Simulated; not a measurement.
## LaCr2Si2C: single-point calculation

System: LaCr2Si2C (24 atoms in the cell).
Method: DFT PBEsol, scalar-relativistic, plane waves, PAW, no spin polarisation.

The structure derives from a Materials Project entry. It belongs to a series of runs on one base structure; here: all 4 sites taken by La. Figures and captions count atoms from 1; the log counts them from 0 in places.

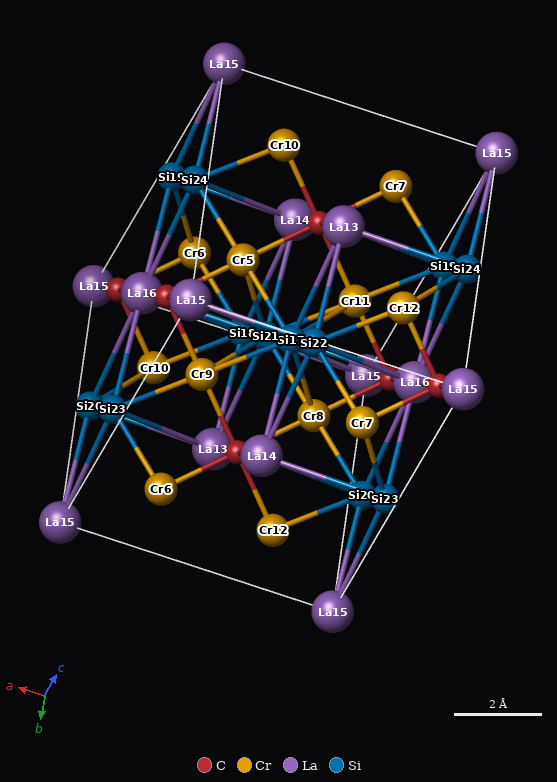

Figure 1. The structure (ball-and-stick view of the cell of the calculation, seen at an oblique angle; atoms are numbered from 1 in the order of the input). An atom can appear more than once, as a periodic image.

Input file:
```yaml
crystal:
  lattice:
    - [3.9682462579, 3.9682462579, -5.3802072356]
    - [-3.9682462579, 3.9682462579, 5.3802072356]
    - [3.9682462579, -3.9682462579, 5.3802072356]
  atoms:
    - { symbol: C, position: [0.0, 0.25, 0.25] }
    - { symbol: C, position: [0.0, 0.75, 0.75] }
    - { symbol: C, position: [0.5, 0.75, 0.25] }
    - { symbol: C, position: [0.5, 0.25, 0.75] }
    - { symbol: Cr, position: [0.75, 0.5, 0.75] }
    - { symbol: Cr, position: [0.75, 0.0, 0.25] }
    - { symbol: Cr, position: [0.25, 0.0, 0.75] }
    - { symbol: Cr, position: [0.25, 0.5, 0.25] }
    - { symbol: Cr, position: [0.75, 0.75, 0.5] }
    - { symbol: Cr, position: [0.75, 0.25, 0.0] }
    - { symbol: Cr, position: [0.25, 0.25, 0.5] }
    - { symbol: Cr, position: [0.25, 0.75, 0.0] }
    - { symbol: La, position: [0.5, 0.5, 0.0] }
    - { symbol: La, position: [0.5, 0.0, 0.5] }
    - { symbol: La, position: [0.0, 0.0, 0.0] }
    - { symbol: La, position: [0.0, 0.5, 0.5] }
    - { symbol: Si, position: [0.5, 0.630833881, 0.630833881] }
    - { symbol: Si, position: [0.5, 0.130833881, 0.130833881] }
    - { symbol: Si, position: [0.0, 0.130833881, 0.630833881] }
    - { symbol: Si, position: [0.0, 0.630833881, 0.130833881] }
    - { symbol: Si, position: [0.5, 0.369166119, 0.369166119] }
    - { symbol: Si, position: [0.5, 0.869166119, 0.869166119] }
    - { symbol: Si, position: [0.0, 0.869166119, 0.369166119] }
    - { symbol: Si, position: [0.0, 0.369166119, 0.869166119] }
basis:
  ecutwfc: 420
kpoints:
  mp_grid: { grid: [4, 4, 4] }
hamiltonian:
  xc: pbesol
scf:
  occupations: { method: gaussian, width: 0.05 }
output:
  forces: true
  stress: true
  eigenvalues: true
```

Hardware: 8 threads of Arm Neoverse V2, 24 GiB of memory available, shared host.

Launched with:
```bash
dft run input.yaml --threads 8 --pin off --max-ram 14336MiB --backend cpu --events-out ev --progress --plain --runs-dir out
```

Log:
```
Engine: dft, aarch64-unknown-linux-gnu
Pseudopotentials: kind: paw
Pseudopotential: C, paw, valence charge 4, recommended cutoff 420 eV (normal), C.paw
Pseudopotential: Cr, paw, valence charge 14, recommended cutoff 420 eV (normal), Cr.paw
Pseudopotential: La, paw, valence charge 11, recommended cutoff 420 eV (normal), La.paw
Pseudopotential: Si, paw, valence charge 4, recommended cutoff 420 eV (normal), Si.paw
Functional definition: PBEsol
  exchange = pbesol_x
  correlation = pbesol_c
Crystal: 24 atoms, lattice volume = 338.888 Å³
Basis set: ecut = 420 eV, 6605 PW (Γ), exchange–correlation on 108×108×108 points (8 copies of the dense FFT grid, shifted against one another)
Bands: 126, of which v1, the nominal top of the filled ones, is band 102 counted from 1 (101 counted from 0)
Symmetry: 64 space group operations
Space group: P4/mmm (ITA 123), of the structure as read, at distance tolerance 7.0e-5 Å
k-points: 13 of 64
Non-local potential: C, projectors of the file, l = 0: 2, l = 1: 2, l = 2: 1
Non-local potential: Cr, projectors of the file, l = 0: 3, l = 1: 2, l = 2: 3, l = 3: 1
Non-local potential: La, projectors of the file, l = 0: 3, l = 1: 2, l = 2: 2, l = 3: 3
Non-local potential: Si, projectors of the file, l = 0: 2, l = 1: 2, l = 2: 2
PAW form: soft (Blöchl's): semilocal exchange-correlation on the pseudo side does not see the compensation charge
PAW frozen core: C, regenerated for the run's functional, and the local potential with it (the file was generated under x = pbe(κ = 0.804, μ = 0.2195149727645171), c = pbe(β = 0.06672455060314922))
PAW frozen core: Cr, regenerated for the run's functional, and the local potential with it (the file was generated under x = pbe(κ = 0.804, μ = 0.2195149727645171), c = pbe(β = 0.06672455060314922))
PAW frozen core: La, regenerated for the run's functional, and the local potential with it (the file was generated under x = pbe(κ = 0.804, μ = 0.2195149727645171), c = pbe(β = 0.06672455060314922))
PAW frozen core: Si, regenerated for the run's functional, and the local potential with it (the file was generated under x = pbe(κ = 0.804, μ = 0.2195149727645171), c = pbe(β = 0.06672455060314922))
PAW one-centre angular grid: C, 110 points (default); XC on 64 Gauss nodes
PAW one-centre angular grid: Cr, 590 points (default); XC on 64 Gauss nodes
PAW one-centre angular grid: La, 590 points (default); XC on 64 Gauss nodes
PAW one-centre angular grid: Si, 110 points (default); XC on 64 Gauss nodes
Initial density: superposition of atomic densities (neutral atoms: chi_scale 0, normalization atom), corrected by the library's trained network
Initial wavefunctions: pseudopotential atomic-orbital guess
Functional: x = pbesol(κ = 0.804, μ = 0.12345679012345678), c = pbesol(β = 0.046)
SCF iter   1: F=—  HF=-57409.279748 eV  |F-HF|=—  |Δ(HF+E_count)|=         —  Δρ=9.94e-3  dr2=3.99e-1  ethr=1.77e-3  ⟨swp⟩=6.2  Hψ=6513  notcnv=0  defer=7
preconditioner: auto → Kerker (q_TF=auto, 2.507 Å⁻¹)  [metal: Δε(μ)=0.021 eV  Ē_g=7.511 eV  σ=0.050 eV  W_gap=0.24  n_scr=96 (ndim 8)  ℏωp=23.2 eV  f_vac=0.000  D(μ)=22.14/eV (n_scr^D=256)]
SCF iter   2: F=—  HF=-57409.223427 eV  |F-HF|=—  |Δ(HF+E_count)|=   5.63e-2  Δρ=3.17e-3  dr2=4.32e-2  ethr=1.95e-4  ⟨swp⟩=2.6  Hψ=3334  notcnv=0  defer=202
SCF iter   3: F=—  HF=-57409.217085 eV  |F-HF|=—  |Δ(HF+E_count)|=   6.34e-3  Δρ=8.66e-4  dr2=3.05e-3  ethr=2.12e-5  ⟨swp⟩=2.0  Hψ=2097  notcnv=0  defer=202
SCF iter   4: F=—  HF=-57409.216494 eV  |F-HF|=—  |Δ(HF+E_count)|=   5.91e-4  Δρ=1.69e-4  dr2=1.43e-4  ethr=1.50e-6  ⟨swp⟩=2.1  Hψ=2147  notcnv=0  defer=202
SCF iter   5: F=—  HF=-57409.216424 eV  |F-HF|=—  |Δ(HF+E_count)|=   7.02e-5  Δρ=5.58e-5  dr2=1.02e-5  ethr=7.01e-8  ⟨swp⟩=2.0  Hψ=2707  notcnv=0  defer=202
SCF iter   6: F=—  HF=-57409.216283 eV  |F-HF|=—  |Δ(HF+E_count)|=   1.40e-4  Δρ=1.68e-5  dr2=1.06e-6  ethr=5.00e-9  ⟨swp⟩=2.0  Hψ=2720  notcnv=0  defer=202
SCF iter   7: F=-57409.216283 eV  HF=-57409.216283 eV  |F-HF|=2.44e-8  |Δ(HF+E_count)|=   1.97e-7  Δρ=2.61e-6  dr2=3.38e-8  ethr=4.90e-11  ⟨swp⟩=12.1  Hψ=8933  notcnv=0
SCF 1 converged in 7 iterations: F = -57409.216283 eV  dr2 = 3.38e-8
  greatest PAW one-centre occupation: 1.000 electrons in one spin orbital (limit 2), on the Cr atom at site 11 (counted from 0), in its partial waves of l = 0
SCF converged after 7 iterations
Free energy (F): -57409.216283 eV
Harris-Foulkes:  -57409.216283 eV  (|F-HF|=2.44e-8)
Internal energy: -57409.191758 eV  (E = F + TS)
E sigma→0 (E₀):  -57409.204020 eV
Entropy (-TS):   -0.024525 eV (-1.022 meV/atom)
Fermi energy:    14.394402 eV
--- Per-component energies (eV) ---
  E_band       = -1331.086983
  E_kinetic    = 4227.808220
  E_local      = -17501.691784  (includes V_loc(G=0)·N_el)
  E_nonlocal   = 1346.202674
  E_hartree    = 7734.858763
  E_xc         = -2316.221319
  E_vxc        = -2655.365335  (∫ρ·V_xc dr)
  E_paw        = -35025.108358  (= ΣΔE_a)
  E_vpaw       = -2217.781308  (= ΣTr[D̂ρ^β])
  E_aug_tail   = 0.002748  (compensation charges beyond the density's cutoff)
  E_ewald      = -15877.337623
  E_core_change = 2.294921  (= ΣΔE_core)
  E_smearing   = -0.024525  (= −TS)
  E_closure    = 0.000000  (closes the sum)
  Σ components = -57409.216283   (vs F -57409.216283, Δ=0.00e0)
--- Forces (eV/Å), atoms counted from 1 ---
  atom   1  C      0.00000000     0.00000000     0.00000000
  atom   2  C      0.00000000     0.00000000    -0.00000000
  atom   3  C      0.00000000     0.00000000     0.00000000
  atom   4  C     -0.00000000    -0.00000000     0.00000000
  atom   5  Cr     0.00000000     0.00000000     0.00000000
  atom   6  Cr     0.00000000     0.00000000     0.00000000
  atom   7  Cr     0.00000000     0.00000000     0.00000000
  atom   8  Cr     0.00000000    -0.00000000    -0.00000000
  atom   9  Cr     0.00000000     0.00000000     0.00000000
  atom  10  Cr     0.00000000     0.00000000    -0.00000000
  atom  11  Cr     0.00000000     0.00000000     0.00000000
  atom  12  Cr    -0.00000000     0.00000000    -0.00000000
  atom  13  La     0.00000000    -0.00000000     0.00000000
  atom  14  La     0.00000000    -0.00000000     0.00000000
  atom  15  La     0.00000000     0.00000000     0.00000000
  atom  16  La     0.00000000     0.00000000    -0.00000000
  atom  17  Si     0.00000000     0.00000000    -0.00841254
  atom  18  Si     0.00000000     0.00000000    -0.00841254
  atom  19  Si    -0.00000000     0.00000000    -0.00841254
  atom  20  Si    -0.00000000    -0.00000000    -0.00841254
  atom  21  Si    -0.00000000     0.00000000     0.00841254
  atom  22  Si     0.00000000     0.00000000     0.00841254
  atom  23  Si    -0.00000000     0.00000000     0.00841254
  atom  24  Si    -0.00000000     0.00000000     0.00841254
  max |Σ_I F_I| component: 4.16e-17 eV/Å
--- Stress (GPa, compression-positive) ---
        0.013729       0.000000       0.000000
        0.000000       0.013729      -0.000000
        0.000000      -0.000000      -0.072357
  P = ⅓ Tr σ = -0.0150 GPa (-0.150 kbar)
--- Band table (eV; the first three rows and the last of 13) ---
  k-point 0: bands = ["-56.9548", "-56.9332", "-56.9332", "-56.9330", "-56.9330", "-56.9330", "-56.9330", "-56.9115", "-28.7314", "-28.6298", "-28.6298", "-28.6027", "-28.6027", "-28.6000", "-28.6000", "-28.4717", "-28.4525", "-28.4179", "-28.3943", "-28.3943", "-28.3942", "-28.3942", "-28.3935", "-28.3935", "-28.3716", "-28.3361", "-28.3361", "-28.3300", "-28.3300", "-28.2997", "-28.2997", "-28.2170", "-17.2919", "-17.2444", "-17.2444", "-17.2037", "-1.7894", "-1.7894", "-1.5773", "-1.5773", "-1.5689", "-1.5689", "-1.4511", "-1.2747", "-1.0182", "-1.0182", "-0.9275", "-0.9275", "2.0544", "4.2051", "4.2051", "4.2690", "4.6903", "5.1065", "5.2920", "5.2920", "6.8525", "6.8525", "8.0854", "8.4272", "8.4272", "8.7132", "8.8540", "9.3808", "9.3808", "10.0440", "10.0440", "10.1588", "10.7322", "10.7322", "10.8805", "11.3014", "11.3014", "11.3579", "11.3579", "11.4291", "11.4291", "11.4335", "11.4335", "11.5646", "11.5646", "11.7584", "11.7584", "11.9049", "11.9049", "11.9347", "12.0864", "12.0864", "12.1500", "12.1500", "12.4202", "12.5583", "12.5583", "13.5571", "13.5691", "13.5691", "13.6701", "13.6701", "13.6837", "13.9673", "13.9673", "14.3474", "14.3474", "14.5545", "14.8615", "14.9117", "14.9988", "14.9988", "15.1793", "15.1793", "15.9440", "15.9440", "16.0409", "16.0686", "16.1225", "16.1225", "16.1248", "16.1876", "16.1876", "16.2839", "16.2839", "16.3022", "16.3022", "16.7577", "16.8845", "16.9035"]
  k-point 1: bands = ["-56.9531", "-56.9414", "-56.9332", "-56.9331", "-56.9330", "-56.9330", "-56.9248", "-56.9132", "-28.7215", "-28.6511", "-28.6262", "-28.6258", "-28.6071", "-28.6047", "-28.5517", "-28.4815", "-28.4433", "-28.4161", "-28.4032", "-28.3942", "-28.3941", "-28.3936", "-28.3936", "-28.3854", "-28.3784", "-28.3733", "-28.3303", "-28.3251", "-28.3047", "-28.3038", "-28.2881", "-28.2257", "-17.2847", "-17.2511", "-17.2388", "-17.2100", "-1.7608", "-1.6951", "-1.6051", "-1.5793", "-1.5241", "-1.4953", "-1.4790", "-1.3084", "-1.1537", "-1.0253", "-1.0054", "-0.9413", "2.3488", "3.8181", "4.1559", "4.1926", "4.8736", "5.2027", "5.3912", "5.4314", "6.7525", "6.7599", "7.6731", "7.8125", "8.6076", "8.6991", "9.6177", "9.7133", "9.7573", "9.8106", "10.0806", "10.1672", "10.4251", "10.7097", "10.8148", "11.0580", "11.2838", "11.3115", "11.3219", "11.3254", "11.3755", "11.4263", "11.4705", "11.5172", "11.5622", "11.5731", "11.6662", "11.9235", "12.0524", "12.0984", "12.1182", "12.1816", "12.2552", "12.4582", "12.4933", "12.9041", "13.0084", "13.1254", "13.5099", "13.5638", "13.6696", "13.7045", "13.9652", "13.9729", "14.0725", "14.1945", "14.4260", "14.5933", "14.7155", "14.8467", "14.9088", "14.9446", "15.0750", "15.4357", "15.4445", "15.7274", "15.8364", "15.9147", "15.9406", "15.9944", "16.0506", "16.0687", "16.1106", "16.1540", "16.2012", "16.2362", "16.5718", "16.6823", "16.7432", "16.8110"]
  k-point 2: bands = ["-56.9484", "-56.9484", "-56.9331", "-56.9331", "-56.9330", "-56.9330", "-56.9178", "-56.9178", "-28.6932", "-28.6932", "-28.6171", "-28.6171", "-28.6156", "-28.6156", "-28.5096", "-28.5096", "-28.4172", "-28.4172", "-28.4109", "-28.4109", "-28.3939", "-28.3939", "-28.3938", "-28.3938", "-28.3781", "-28.3781", "-28.3171", "-28.3171", "-28.3141", "-28.3141", "-28.2506", "-28.2506", "-17.2677", "-17.2677", "-17.2247", "-17.2247", "-1.6868", "-1.6868", "-1.5646", "-1.5646", "-1.4388", "-1.4388", "-1.4077", "-1.4077", "-1.2548", "-1.2548", "-0.9739", "-0.9739", "3.0529", "3.0529", "4.1137", "4.1137", "5.2764", "5.2764", "5.4011", "5.4011", "6.9565", "6.9565", "7.0299", "7.0299", "9.2239", "9.2239", "9.3441", "9.3441", "10.1988", "10.1988", "10.2973", "10.2973", "10.4981", "10.4981", "10.8071", "10.8071", "10.9533", "10.9533", "11.0368", "11.0368", "11.3322", "11.3322", "11.5592", "11.5592", "11.6539", "11.6539", "11.9590", "11.9590", "12.0600", "12.0600", "12.1018", "12.1018", "12.4758", "12.4758", "12.8705", "12.8705", "13.3664", "13.3664", "13.5060", "13.5060", "13.8594", "13.8594", "14.0712", "14.0712", "14.1341", "14.1341", "14.5092", "14.5092", "14.7180", "14.7180", "14.8736", "14.8736", "14.9545", "14.9545", "15.4092", "15.4092", "15.7751", "15.7751", "15.8717", "15.8717", "16.0714", "16.0714", "16.1941", "16.1941", "16.2469", "16.2469", "16.2950", "16.2950", "16.9713", "16.9713"]
  k-point 12: bands = ["-56.9548", "-56.9332", "-56.9332", "-56.9330", "-56.9330", "-56.9330", "-56.9330", "-56.9115", "-28.7313", "-28.6298", "-28.6298", "-28.6028", "-28.6028", "-28.6000", "-28.6000", "-28.4717", "-28.4525", "-28.4182", "-28.3942", "-28.3942", "-28.3941", "-28.3941", "-28.3936", "-28.3936", "-28.3717", "-28.3361", "-28.3361", "-28.3300", "-28.3300", "-28.2997", "-28.2997", "-28.2170", "-17.2879", "-17.2460", "-17.2460", "-17.2042", "-1.8278", "-1.8278", "-1.8201", "-1.5419", "-1.5419", "-1.4113", "-1.3461", "-1.3461", "-1.0205", "-1.0205", "-0.9274", "-0.9274", "3.2276", "3.2808", "3.2808", "5.1475", "5.2524", "5.2524", "5.3687", "5.5512", "5.7190", "6.7517", "7.8650", "7.8650", "8.0007", "8.0007", "9.4384", "9.4680", "9.4680", "9.9432", "9.9432", "10.5072", "10.5072", "10.7408", "10.9693", "10.9693", "11.1428", "11.1428", "11.2233", "11.2233", "11.2699", "11.2699", "11.4408", "11.4408", "11.6014", "11.6014", "11.7988", "11.9624", "12.1413", "12.2233", "12.2233", "13.0984", "13.0984", "13.1439", "13.1439", "13.2618", "13.2618", "13.5458", "13.5458", "13.5590", "13.8029", "13.8583", "13.8583", "14.2801", "14.2801", "14.3477", "14.3477", "14.5383", "14.5676", "14.5676", "14.7547", "14.7547", "14.8578", "14.9936", "15.2589", "15.2589", "15.6687", "15.7755", "16.0687", "16.1372", "16.1372", "16.1540", "16.1540", "16.3176", "16.3176", "16.4410", "16.4410", "16.4539", "16.4539", "16.5881"]
```

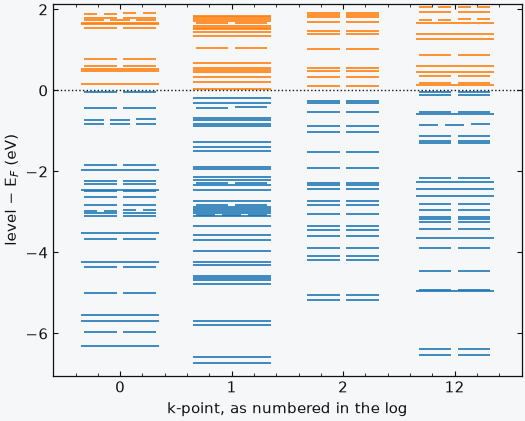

Figure 2. Kohn–Sham levels near the Fermi level (dotted) at the few k-points that the log prints; levels within 0.02 eV of each other stand side by side. The system is metallic on the full mesh.

Results in brief:

| quantity | value |
| --- | --- |
| outcome | converged |
| space group (tolerance 0.01 Å) | P4/mmm (123) |
| electrons treated | 204 |
| free energy | −57409.2163 eV |
| Fermi energy | 14.394 eV |
| gap on the k-point mesh | none (metallic) |
| pressure | −0.01 GPa |
| largest force (length of the vector) | 0.008 eV/Å |
| wall time | 5.7 s (CPU time 42 s) |
| peak memory | 2.4 GiB |

The run has no spin polarisation, so a magnetic state may lie lower.
